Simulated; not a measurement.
## Rh: geometry relaxation

The run: geometry relaxation of Rh (2 atoms in the cell). Method and program: DFT PBE, scalar-relativistic, plane waves, PAW, no spin polarisation.

The structure derives from a Materials Project entry. It belongs to a series of runs on one base structure; here: film's bulk on the substrate's plane, third vector and atoms relaxed.

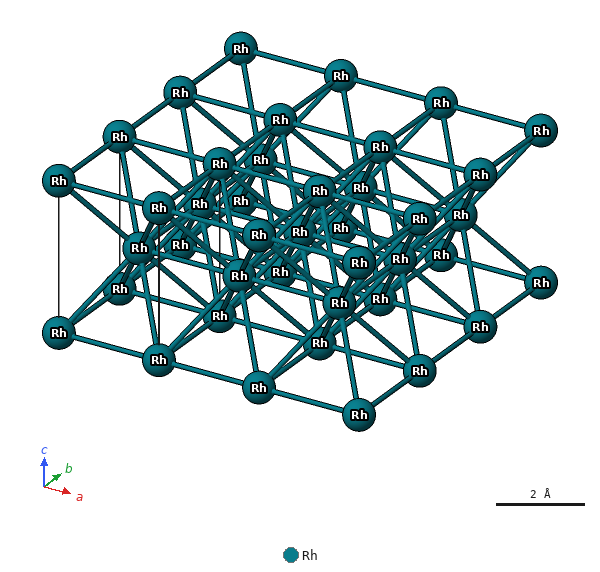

*The starting structure (ball-and-stick view of the reduced cell, repeated 3 × 3 × 1, seen at an oblique angle).*

Near neighbours in the crystal (not all of them lie inside the picture): Rh has 12 Rh at 2.71 to 2.74 Å.

## The input
```yaml
crystal:
  lattice:
    - [3.8679403904, 0.0, 0.0]
    - [0.0, 3.8679403904, 0.0]
    - [-1.9339701952, 0.0, 1.8924137198]
  atoms:
    - { symbol: Rh, position: [0.0, 0.0, 0.0] }
    - { symbol: Rh, position: [0.5, 0.5, 0.0] }
basis:
  ecutwfc: 420
kpoints:
  mp_grid: { grid: [9, 9, 18] }
hamiltonian:
  xc: pbe
scf:
  occupations: { method: gaussian, width: 0.1 }
output:
  forces: true
  stress: true
  eigenvalues: true
  write_density: true
  write_potential: true
  elf: true
  volumetric_format: npy
relax:
  adjacent_minimum: "off"
  f_tol: 0.01
  max_steps: 50
  cell: { fix: [a, b, gamma], stress_tol: 0.1 }
```

Machine: 4 threads of Arm Neoverse V1, 24 GiB of memory available, shared host.

Run as:
```bash
dft run input.yaml --threads 4 --pin off --max-ram 8192MiB --backend cpu --events-out ev --progress --plain --runs-dir out
```

## What the program printed
```
Engine: dft, aarch64-unknown-linux-gnu
Pseudopotentials: kind: paw
Pseudopotential: Rh, paw, valence charge 17, recommended cutoff 420 eV (normal), Rh.paw
Functional definition: PBE
  parameter kappa = 0.804
  parameter beta = 0.06672455060314922
  exchange = pbe_x(kappa = kappa, mu = beta*pi^2/3)
  correlation = pbe_c(beta = beta)
Crystal: 2 atoms, lattice volume = 28.312 Å³
Basis set: ecut = 420 eV, 561 PW (Γ), exchange–correlation on 54×54×40 points (8 copies of the dense FFT grid, shifted against one another)
Bands: 21, of which v1, the nominal top of the filled ones, is band 17 counted from 1 (16 counted from 0)
Symmetry: 16 space group operations
Space group: I4/mmm (ITA 139), of the structure as read, at distance tolerance 3.0e-5 Å
k-points: 250 of 1458
Non-local potential: Rh, projectors of the file, l = 0: 3, l = 1: 2, l = 2: 2, l = 3: 1
PAW form: soft (Blöchl's): semilocal exchange-correlation on the pseudo side does not see the compensation charge
PAW one-centre angular grid: Rh, 590 points (default); XC on 64 Gauss nodes
Initial density: superposition of atomic densities (neutral atoms: chi_scale 0, normalization atom), corrected by the library's trained network
Initial wavefunctions: pseudopotential atomic-orbital guess
Functional: x = pbe(κ = 0.804, μ = 0.2195149727645171), c = pbe(β = 0.06672455060314922)
SCF iter   1: F=—  HF=-12805.775223 eV  |F-HF|=—  |Δ(HF+E_count)|=         —  Δρ=2.78e-3  dr2=4.52e-4  ethr=1.77e-3  ⟨swp⟩=4.7  Hψ=20248  notcnv=0
preconditioner: auto → none  [metal: Δε(μ)=0.038 eV  Ē_g=7.334 eV  σ=0.100 eV  W_gap=0.21  n_scr=6 (ndim 8)  ℏωp=29.6 eV  f_vac=0.000  D(μ)=2.67/eV (n_scr^D=36)  sad-step TF]
SCF iter   2: F=—  HF=-12805.776799 eV  |F-HF|=—  |Δ(HF+E_count)|=   1.58e-3  Δρ=1.55e-3  dr2=1.35e-4  ethr=1.33e-6  ⟨swp⟩=2.3  Hψ=11644  notcnv=0
SCF iter   3: F=—  HF=-12805.776914 eV  |F-HF|=—  |Δ(HF+E_count)|=   1.15e-4  Δρ=3.47e-4  dr2=3.00e-5  ethr=3.96e-7  ⟨swp⟩=2.0  Hψ=7418  notcnv=0
SCF iter   4: F=—  HF=-12805.776907 eV  |F-HF|=—  |Δ(HF+E_count)|=   6.83e-6  Δρ=1.04e-4  dr2=1.81e-6  ethr=8.83e-8  ⟨swp⟩=2.1  Hψ=7370  notcnv=0
SCF iter   5: F=—  HF=-12805.776905 eV  |F-HF|=—  |Δ(HF+E_count)|=   1.95e-6  Δρ=2.62e-5  dr2=1.34e-7  ethr=5.34e-9  ⟨swp⟩=2.0  Hψ=7381  notcnv=0
SCF iter   6: F=-12805.776905 eV  HF=-12805.776905 eV  |F-HF|=1.84e-8  |Δ(HF+E_count)|=   3.30e-8  Δρ=1.04e-5  dr2=2.53e-8  ethr=2.94e-10  ⟨swp⟩=7.4  Hψ=30038  notcnv=0
SCF 1 converged in 6 iterations: F = -12805.776905 eV  dr2 = 2.53e-8
  greatest PAW one-centre occupation: 1.000 electrons in one spin orbital (limit 2), on the Rh atom at site 1 (counted from 0), in its partial waves of l = 0
relax step   1: F+E_penalty+E_count = -12805.77690520 eV  Δ(F+E_penalty+E_count) = +0.000e0 eV  max|allowed force component| = 4.980e-30 eV/Å  Δτ_max = 0.0000 Å  P = -1.927 GPa  Ω = 28.312 Å³  fix = [a, b, gamma]  reactions: a -3.595, b -3.595 GPa  (6 SCF iters, dr2 threshold 1.00e-7 eV, accepted)
Crystal: 2 atoms, lattice volume = 28.480 Å³
Initial density: handed on by an earlier stage of this run
Initial wavefunctions: those handed on with the density
iter 1 solved again at ethr=4.10e-7 eV; its pass at ethr=3.10e-3 eV (dr2=1.39e-4 eV) is discarded
SCF iter   1: F=—  HF=-12805.777018 eV  |F-HF|=—  |Δ(HF+E_count)|=         —  Δρ=6.85e-4  dr2=8.64e-5  ethr=4.10e-7  ⟨swp⟩=3.0  Hψ=28352  notcnv=0
preconditioner: auto → none  [metal: Δε(μ)=0.049 eV  Ē_g=7.286 eV  σ=0.100 eV  W_gap=0.27  n_scr=6 (ndim 8)  ℏωp=29.5 eV  f_vac=0.000  D(μ)=2.69/eV (n_scr^D=36)]
SCF iter   2: F=—  HF=-12805.777002 eV  |F-HF|=—  |Δ(HF+E_count)|=   1.60e-5  Δρ=2.87e-4  dr2=5.66e-6  ethr=2.54e-7  ⟨swp⟩=2.0  Hψ=7391  notcnv=0
SCF iter   3: F=—  HF=-12805.777004 eV  |F-HF|=—  |Δ(HF+E_count)|=   1.29e-6  Δρ=1.02e-4  dr2=8.04e-7  ethr=1.66e-8  ⟨swp⟩=1.1  Hψ=5472  notcnv=0
iter 4 did not close the SCF: its close was put off for the readings that it lacked (scf_convergence_deferred on its scf_iter line)
SCF iter   4: F=-12805.777004 eV  HF=-12805.777004 eV  |F-HF|=2.10e-9  |Δ(HF+E_count)|=   2.55e-7  Δρ=6.32e-6  dr2=4.71e-9  ethr=2.37e-9  ⟨swp⟩=2.7  Hψ=8735  notcnv=0
iter 5 did not close the SCF: its close was put off for the readings that it lacked (scf_convergence_deferred on its scf_iter line)
SCF iter   5: F=-12805.777004 eV  HF=-12805.777004 eV  |F-HF|=1.42e-10  |Δ(HF+E_count)|=  4.04e-10  Δρ=2.15e-6  dr2=2.34e-10  ethr=1.38e-11  ⟨swp⟩=2.1  Hψ=8637  notcnv=0
SCF iter   6: F=-12805.777004 eV  HF=-12805.777004 eV  |F-HF|=1.82e-12  |Δ(HF+E_count)|=  1.56e-10  Δρ=1.20e-7  dr2=2.25e-12  ethr=1.00e-12  ⟨swp⟩=4.0  Hψ=25864  notcnv=0
SCF 2 converged in 6 iterations: F = -12805.777004 eV  dr2 = 2.25e-12
relax step   2: F+E_penalty+E_count = -12805.77700389 eV  Δ(F+E_penalty+E_count) = -9.869e-5 eV  max|allowed force component| = 3.155e-30 eV/Å  Δτ_max = 0.0000 Å  P = -3.393 GPa  Ω = 28.480 Å³  energy of the carried Pulay correction = -1.115e-4 eV  fix = [a, b, gamma]  reactions: a -4.594, b -4.594 GPa  (6 SCF iters, dr2 threshold 2.00e-7 eV, accepted)
Crystal: 2 atoms, lattice volume = 28.411 Å³
iter 1 solved again at ethr=8.81e-8 eV; its pass at ethr=3.10e-3 eV (dr2=3.00e-5 eV) is discarded
SCF iter   1: F=—  HF=-12805.777270 eV  |F-HF|=—  |Δ(HF+E_count)|=         —  Δρ=2.87e-4  dr2=1.54e-5  ethr=8.81e-8  ⟨swp⟩=2.9  Hψ=27292  notcnv=0
preconditioner: auto → none  [metal: Δε(μ)=0.044 eV  Ē_g=7.306 eV  σ=0.100 eV  W_gap=0.24  n_scr=6 (ndim 8)  ℏωp=29.6 eV  f_vac=0.000  D(μ)=2.68/eV (n_scr^D=36)]
SCF iter   2: F=—  HF=-12805.777266 eV  |F-HF|=—  |Δ(HF+E_count)|=   3.16e-6  Δρ=1.19e-4  dr2=9.71e-7  ethr=4.54e-8  ⟨swp⟩=2.0  Hψ=7426  notcnv=0
iter 3 did not close the SCF: its close was put off for the readings that it lacked (scf_convergence_deferred on its scf_iter line)
SCF iter   3: F=-12805.777267 eV  HF=-12805.777267 eV  |F-HF|=2.75e-8  |Δ(HF+E_count)|=   2.05e-7  Δρ=4.30e-5  dr2=1.41e-7  ethr=2.85e-9  ⟨swp⟩=1.2  Hψ=5603  notcnv=0
iter 4 did not close the SCF: its close was put off for the readings that it lacked (scf_convergence_deferred on its scf_iter line)
SCF iter   4: F=-12805.777267 eV  HF=-12805.777267 eV  |F-HF|=3.09e-10  |Δ(HF+E_count)|=   4.34e-8  Δρ=2.58e-6  dr2=7.59e-10  ethr=4.16e-10  ⟨swp⟩=2.5  Hψ=8501  notcnv=0
iter 5 did not close the SCF: its close was put off for the readings that it lacked (scf_convergence_deferred on its scf_iter line)
SCF iter   5: F=-12805.777267 eV  HF=-12805.777267 eV  |F-HF|=2.18e-11  |Δ(HF+E_count)|=  2.55e-11  Δρ=8.94e-7  dr2=3.98e-11  ethr=2.23e-12  ⟨swp⟩=2.1  Hψ=8749  notcnv=0
SCF iter   6: F=-12805.777267 eV  HF=-12805.777267 eV  |F-HF|=3.64e-12  |Δ(HF+E_count)|=  2.18e-11  Δρ=4.56e-8  dr2=2.90e-13  ethr=1.00e-12  ⟨swp⟩=4.0  Hψ=22585  notcnv=0
SCF 3 converged in 6 iterations: F = -12805.777267 eV  dr2 = 2.90e-13
relax step   3: F+E_penalty+E_count = -12805.77726664 eV  Δ(F+E_penalty+E_count) = -2.627e-4 eV  max|allowed force component| = 7.889e-30 eV/Å  Δτ_max = 0.0000 Å  P = -2.796 GPa  Ω = 28.411 Å³  energy of the carried Pulay correction = -6.552e-5 eV  fix = [a, b, gamma]  reactions: a -4.188, b -4.188 GPa  (6 SCF iters, dr2 threshold 2.00e-7 eV, accepted)
Initial wavefunctions: pseudopotential atomic-orbital guess (no wavefunctions were taken with the density)
iter 1 solved again at ethr=2.11e-8 eV; its pass at ethr=3.10e-3 eV (dr2=7.18e-6 eV) is discarded
SCF iter   1: F=—  HF=-12805.777335 eV  |F-HF|=—  |Δ(HF+E_count)|=         —  Δρ=1.24e-5  dr2=7.21e-9  ethr=2.11e-8  ⟨swp⟩=3.5  Hψ=36217  notcnv=0
SCF iter   2: F=—  HF=-12805.777335 eV  |F-HF|=—  |Δ(HF+E_count)|=   1.85e-7  Δρ=4.84e-6  dr2=9.79e-10  ethr=2.12e-11  ⟨swp⟩=2.3  Hψ=9809  notcnv=0
SCF iter   3: F=—  HF=-12805.777335 eV  |F-HF|=—  |Δ(HF+E_count)|=   1.06e-9  Δρ=1.46e-6  dr2=8.50e-11  ethr=2.88e-12  ⟨swp⟩=2.2  Hψ=7695  notcnv=0
iter 4 did not close the SCF: its close was put off for the readings that it lacked (scf_convergence_deferred on its scf_iter line)
SCF iter   4: F=-12805.777335 eV  HF=-12805.777335 eV  |F-HF|=9.09e-12  |Δ(HF+E_count)|=  1.73e-10  Δρ=2.67e-7  dr2=3.02e-12  ethr=1.00e-12  ⟨swp⟩=2.0  Hψ=9480  notcnv=0
iter 5 did not close the SCF: its close was put off for the readings that it lacked (scf_convergence_deferred on its scf_iter line)
SCF iter   5: F=-12805.777335 eV  HF=-12805.777335 eV  |F-HF|=0.00e0  |Δ(HF+E_count)|=  1.09e-11  Δρ=5.49e-8  dr2=2.04e-13  ethr=1.00e-12  ⟨swp⟩=1.0  Hψ=5250  notcnv=0
iter 6 did not close the SCF: its close was put off for the readings that it lacked (scf_convergence_deferred on its scf_iter line)
SCF iter   6: F=-12805.777335 eV  HF=-12805.777335 eV  |F-HF|=0.00e0  |Δ(HF+E_count)|=    0.00e0  Δρ=1.45e-9  dr2=2.03e-16  ethr=1.00e-12  ⟨swp⟩=1.0  Hψ=5250  notcnv=0
iter 7 did not close the SCF: its close was put off for the readings that it lacked (scf_convergence_deferred on its scf_iter line)
SCF iter   7: F=-12805.777335 eV  HF=-12805.777335 eV  |F-HF|=3.64e-12  |Δ(HF+E_count)|=  3.64e-12  Δρ=5.13e-10  dr2=2.47e-17  ethr=1.00e-12  ⟨swp⟩=1.0  Hψ=5250  notcnv=0
SCF iter   8: F=-12805.777335 eV  HF=-12805.777335 eV  |F-HF|=3.64e-12  |Δ(HF+E_count)|=    0.00e0  Δρ=1.57e-10  dr2=1.88e-18  ethr=1.00e-12  ⟨swp⟩=2.0  Hψ=13184  notcnv=0
SCF 4 converged in 8 iterations: F = -12805.777335 eV  dr2 = 1.88e-18
relax step   4: F+E_penalty+E_count = -12805.77733489 eV  Δ(F+E_penalty+E_count) = -6.824e-5 eV  max|allowed force component| = 2.860e-30 eV/Å  Δτ_max = 0.0000 Å  P = -2.796 GPa  Ω = 28.411 Å³  fix = [a, b, gamma]  reactions: a -4.189, b -4.189 GPa  stress off target by 1.02e-2 GPa on what of the cell is left free  SCF on the basis re-selected at this cell (its energy is not comparable with the rows above)  (8 SCF iters)
```

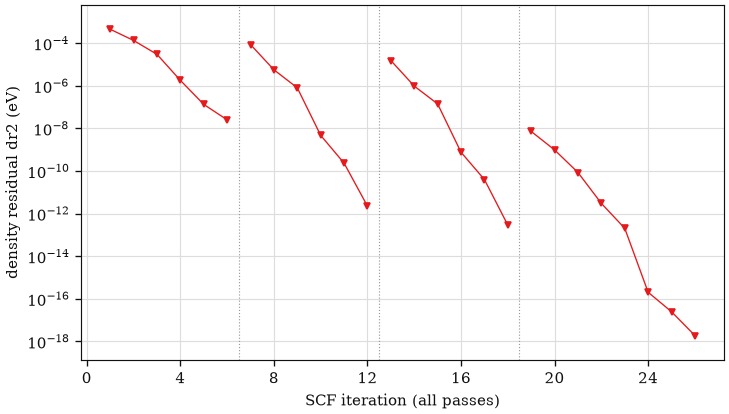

*Convergence of the self-consistent field: density residual dr2 against the SCF iteration. The dotted lines part the SCF passes of the relaxation: geometry steps, rejected trials and re-solves on a re-selected basis.*

The passes take 6, 6, 6 and 8 iterations.

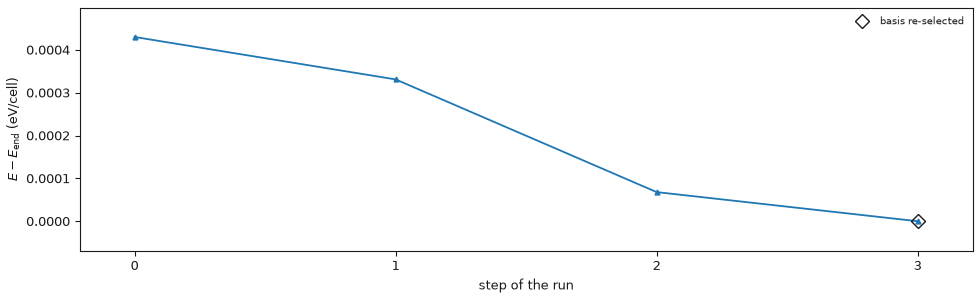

*Progress of the relaxation, step by step (the first geometry is step 0 here and step 1 in the log).*

After 2 geometry steps the energy has fallen by 0.4 meV per cell of the calculation. All forces vanish by symmetry, so only the cell relaxes. Pressure: −1.93 GPa at the start and −2.80 GPa at the end. The atoms keep their places relative to the cell (all moves are under 0.005 Å). A last SCF at the same geometry on a re-selected plane-wave basis shifts the energy by −0.1 meV per cell of the calculation.

```
basis re-selected at this cell: Δ(F+E_penalty+E_count) = -6.824e-5 eV, ΔP = -0.001 GPa vs the last step (what re-selecting the basis moved, of the pressure what is left beyond the Pulay correction that the steps carried, after the strain that the cell walked since its last selection, with what the two solves' SCF thresholds leave and, on support functions, any second-order correction that the steps lacked; it is no measure of the basis error at this ecutwfc). This SCF's stress stands 1.02e-2 GPa from its target on what of the cell is left free (relax.cell.stress_tol is 1.00e-1 GPa) and its largest allowed force component is 2.86e-30 eV/Å (relax.f_tol is 1.00e-2 eV/Å): within both
SCF converged after 8 iterations
Free energy (F): -12805.777335 eV
Harris-Foulkes:  -12805.777335 eV  (|F-HF|=3.64e-12)
Internal energy: -12805.763946 eV  (E = F + TS)
E sigma→0 (E₀):  -12805.770640 eV
Entropy (-TS):   -0.013389 eV (-6.695 meV/atom)
Fermi energy:    21.461210 eV
--- Per-component energies (eV) ---
  E_band       = -197.781519
  E_kinetic    = 1144.838502
  E_local      = -3206.346084  (includes V_loc(G=0)·N_el)
  E_nonlocal   = 709.066397
  E_hartree    = 1126.497785
  E_xc         = -443.225981
  E_vxc        = -556.357098  (∫ρ·V_xc dr)
  E_paw        = -7173.675861  (= ΣΔE_a)
  E_vpaw       = -541.980531  (= ΣTr[D̂ρ^β])
  E_aug_tail   = 0.001726  (compensation charges beyond the density's cutoff)
  E_ewald      = -4962.920429
  E_smearing   = -0.013389  (= −TS)
  E_closure    = -0.000000  (closes the sum)
  Σ components = -12805.777335   (vs F -12805.777335, Δ=0.00e0)
--- Forces (eV/Å), atoms counted from 1 ---
  atom   1  Rh     0.00000000    -0.00000000     0.00000000
  atom   2  Rh     0.00000000    -0.00000000     0.00000000
  max |Σ_I F_I| component: 1.83e-29 eV/Å
--- Stress (GPa, compression-positive) ---
       -4.189142      -0.000000       0.000000
       -0.000000      -4.189142       0.000000
        0.000000       0.000000      -0.010152
  P = ⅓ Tr σ = -2.7961 GPa (-27.961 kbar)
--- Band table (eV; the first three rows and the last of 250) ---
  k-point 0: bands = ["-57.3171", "-57.1894", "-25.4438", "-25.0652", "-25.0494", "-24.8286", "-24.8286", "-24.8175", "13.7439", "15.4509", "15.8124", "18.4790", "18.4790", "18.6633", "20.4051", "20.6294", "21.9758", "22.3114", "22.4716", "24.5663", "33.1485"]
  k-point 1: bands = ["-57.3130", "-57.1894", "-25.4322", "-25.0662", "-25.0615", "-24.8375", "-24.8364", "-24.8364", "13.9090", "15.5670", "15.9154", "18.5528", "18.5602", "18.5602", "20.4474", "20.5200", "21.7129", "21.8259", "22.3119", "25.4201", "33.0522"]
  k-point 2: bands = ["-57.3013", "-57.1893", "-25.3986", "-25.0964", "-25.0685", "-24.8948", "-24.8588", "-24.8588", "14.3842", "15.8902", "16.2225", "18.2467", "18.8015", "18.8015", "20.2230", "20.4999", "20.5706", "21.4118", "22.3130", "26.9108", "32.7882"]
  k-point 249: bands = ["-57.2320", "-57.2184", "-25.2878", "-25.2541", "-25.0986", "-25.0463", "-24.9355", "-24.9078", "17.0225", "17.3280", "17.7130", "17.7223", "17.9913", "18.4024", "19.5795", "19.8198", "20.0464", "20.4887", "23.3242", "24.3324", "34.7001"]
--- Relaxed structure (3 steps of the walk, 3 accepted, 1 SCFs on fresh bases) ---
  F+E_penalty+E_count = -12805.77733489 eV   max|allowed force component| = 2.860e-30 eV/Å   (the final SCF, on the basis selected at the relaxed cell)
  cell:  # Å, volume = 28.4106 Å³
    - [3.8679403904, -3.962680510672762e-128, 0.0]
    - [-3.962680510672762e-128, 3.8679403904, 0.0]
    - [-1.9339701952, 1.981340255336381e-128, 1.898979675833797]
  atoms:
    - { symbol: Rh, position: [0.0, 0.0, 0.0] }
    - { symbol: Rh, position: [0.5, 0.5, 0.0] }
```

## Trajectory as extended XYZ (Å, eV, eV/Å), 4 frames, from step=1 to step=4
```
2
Lattice="3.8679 0.0000 0.0000 0.0000 3.8679 0.0000 -1.9340 0.0000 1.8924" Properties=species:S:1:pos:R:3:forces:R:3 step=1 energy=-12805.77691 pressure_GPa=-1.93
Rh    0.0000    0.0000    0.0000    0.0000   0.0000   0.0000
Rh    1.9340    1.9340    0.0000    0.0000   0.0000   0.0000
2
Lattice="3.8679 0.0000 0.0000 0.0000 3.8679 0.0000 -1.9340 0.0000 1.9036" Properties=species:S:1:pos:R:3:forces:R:3 step=2 energy=-12805.77700 pressure_GPa=-3.39
Rh    0.0000    0.0000    0.0000    0.0000   0.0000   0.0000
Rh    1.9340    1.9340    0.0000    0.0000   0.0000   0.0000
2
Lattice="3.8679 0.0000 0.0000 0.0000 3.8679 0.0000 -1.9340 0.0000 1.8990" Properties=species:S:1:pos:R:3:forces:R:3 step=3 energy=-12805.77727 pressure_GPa=-2.80
Rh    0.0000    0.0000    0.0000    0.0000   0.0000   0.0000
Rh    1.9340    1.9340    0.0000    0.0000   0.0000   0.0000
2
Lattice="3.8679 0.0000 0.0000 0.0000 3.8679 0.0000 -1.9340 0.0000 1.8990" Properties=species:S:1:pos:R:3:forces:R:3 step=4 energy=-12805.77734 pressure_GPa=-2.80
Rh    0.0000    0.0000    0.0000    0.0000   0.0000   0.0000
Rh    1.9340    1.9340    0.0000    0.0000   0.0000   0.0000
```

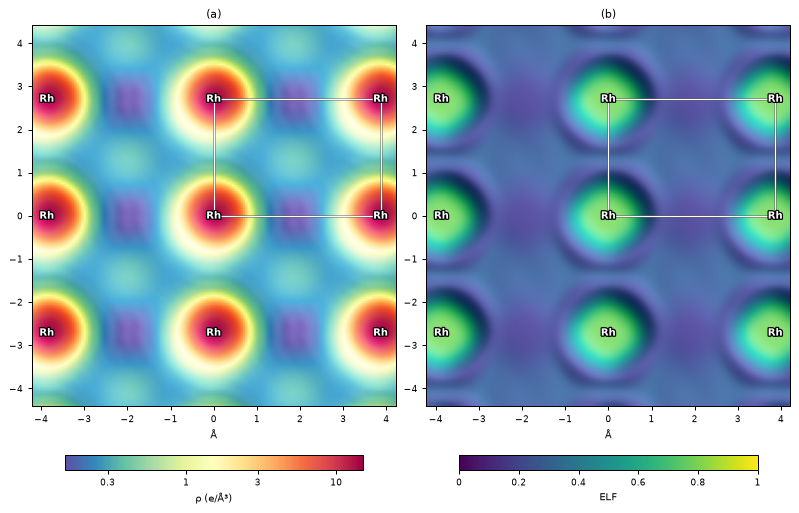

*(a) valence charge density (pseudo); (b) ELF on the (100) plane of the calculation cell.*

Rh–Rh (2.71 Å): ρ is about 0.35 e/Å³ halfway; the ELF is about 0.25 at the midpoint; no localised pair between them. Away from the nuclei the density in this plane falls to 0.15 e/Å³ at its lowest. The strong features right at Rh lie inside the PAW spheres (semicore, d or f shells) and say nothing about bonding. In a PAW calculation such maps are meaningful between the atoms, not at the nuclei.

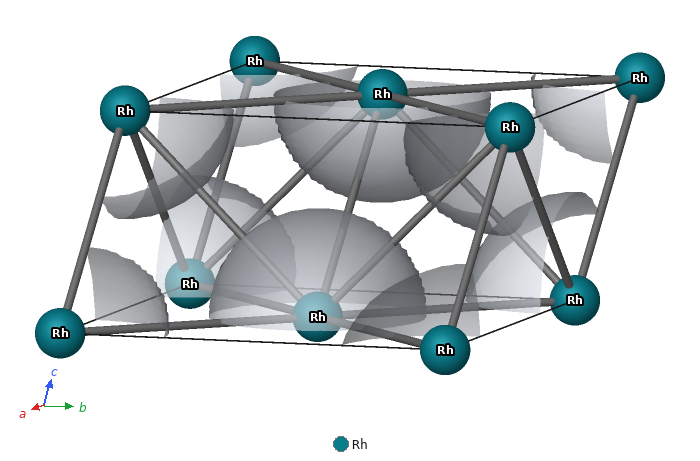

*Isosurface of the valence electron density at 0.6 e/Å³ (grey), seen slightly off an axis. Sticks mark near contacts. The outline is the calculation cell.*

At this value the density breaks into separate islands; it holds about 80 % of the electrons treated as valence (semicore included). It is pinched off along the Rh–Rh (2.71 Å) contacts. On the grid the lowest density along these lines, outside the cores, is 0.36 e/Å³ (Rh–Rh, 2.71 Å).

## Results in brief

- outcome: converged
- space group (tolerance 0.01 Å): I4/mmm (139)
- electrons treated: 34
- free energy: −12805.7773 eV
- Fermi energy: 21.461 eV
- gap on the k-point mesh: none (metallic)
- pressure: −2.80 GPa
- final volume: 28.41 Å³
- largest force (length of the vector) at the end: under 0.001 eV/Å
- final cell: a = 3.868 Å, b = 3.868 Å, c = 2.710 Å, α = 90.00°, β = 135.52°, γ = 90.00°
- wall time: 10 s (CPU time 39 s)
- peak memory: 0.43 GiB
